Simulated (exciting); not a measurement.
Consider BeS, space group F-43m.

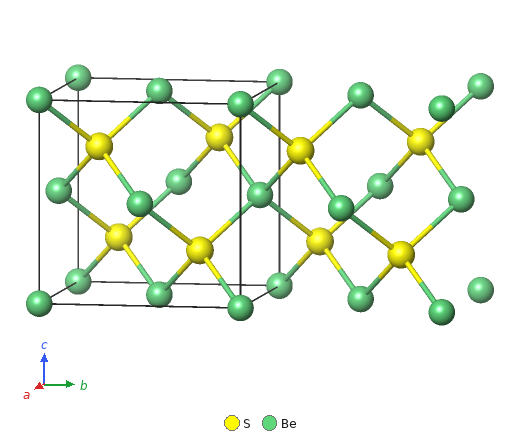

The structure (sulfur yellow, beryllium green). Bonds to atoms that aren't drawn are left out. 1×2×1 conventional cells are drawn. Some periodic images of atoms are drawn too.

```xyz
2
Lattice="0.0000 2.4250 2.4250 2.4250 0.0000 2.4250 2.4250 2.4250 0.0000" Properties=species:S:1:pos:R:3 pbc="T T T"
S     3.6375    3.6375    3.6375
Be    0.0000    0.0000    0.0000
```

Absorber: atom 1, with 4 Be at 2.10 Å (tetrahedral, site symmetry -43m). Method: exciting, all-electron LAPW+lo, PBEsol, exchange and screened direct term (singlet BSE), 6×6×6 shifted k points, 13 conduction bands, |G+q| up to 3 bohr⁻¹, full RPA screening with nempty = 32, Lorentzian half width 0.45 eV.

The database entry behind the starting cell differs from later determinations by our own check (0.1 to 0.3 % short, probably kX units), so it need not match the best structure at ambient conditions.

Predict the S K near-edge structure at this level.

Bound core exciton? Undecided on this mesh: the first bright state (over 5 % of the brightest) lies at -0.08 eV from the Kohn–Sham onset; weaker or dark states reach down to -0.46 eV. Maxima (height): 2.2 eV (1.00), 6.6 eV (0.48) and 13.0 eV (0.40).

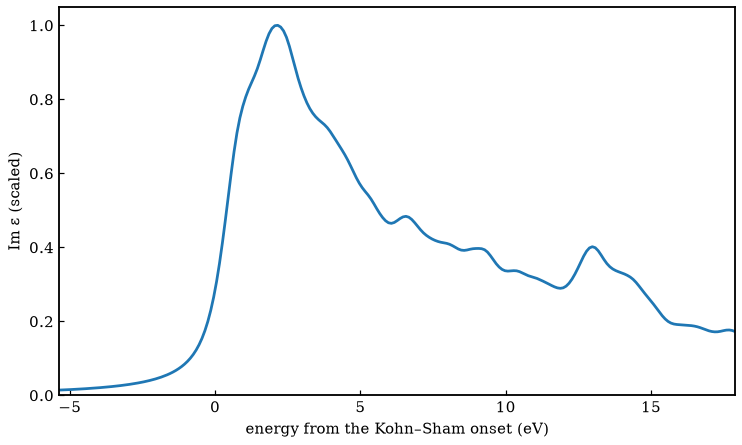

Energy from the Kohn–Sham onset, core level to the lowest empty state found on the meshes used; Im ε in relative units.

Binding energies aren't converged on 216 k points. Exchange and the short-range direct term aren't converged in the kernel cutoff. The zero comes from the shifted mesh, which comes near the band minimum without meeting it. The structure is a published determination, not relaxed.

Measured cost of this study's runs, whether or not they are used above (exciting, PBEsol, LAPW, BeS, 2 atoms), all on 2 MPI ranks of Arm Neoverse V1, shared host:

| run | k-mesh | empty bands | runs | wall time |
| --- | --- | --- | --- | --- |
| SCF | 5×5×5 | – | 2 | 12 to 14 s each |
| core-level BSE | 6×6×6 | 13 | 1 | 32 min |

Each time is that of one step. Some steps read the files of earlier runs, which need not all be listed here.

[Banner, clock and machine lines of the logs are left out without a mark of their own.]

[Logs are printed without paths, hosts, clocks, repeated set-up lines and the standing remarks that a program may print on its own settings, such as how far it seeks lower states.]

[Hosts, paths, dates, database ids (printed as entryN), source tags and the programs' standing remarks are cut or masked in the printed files.]
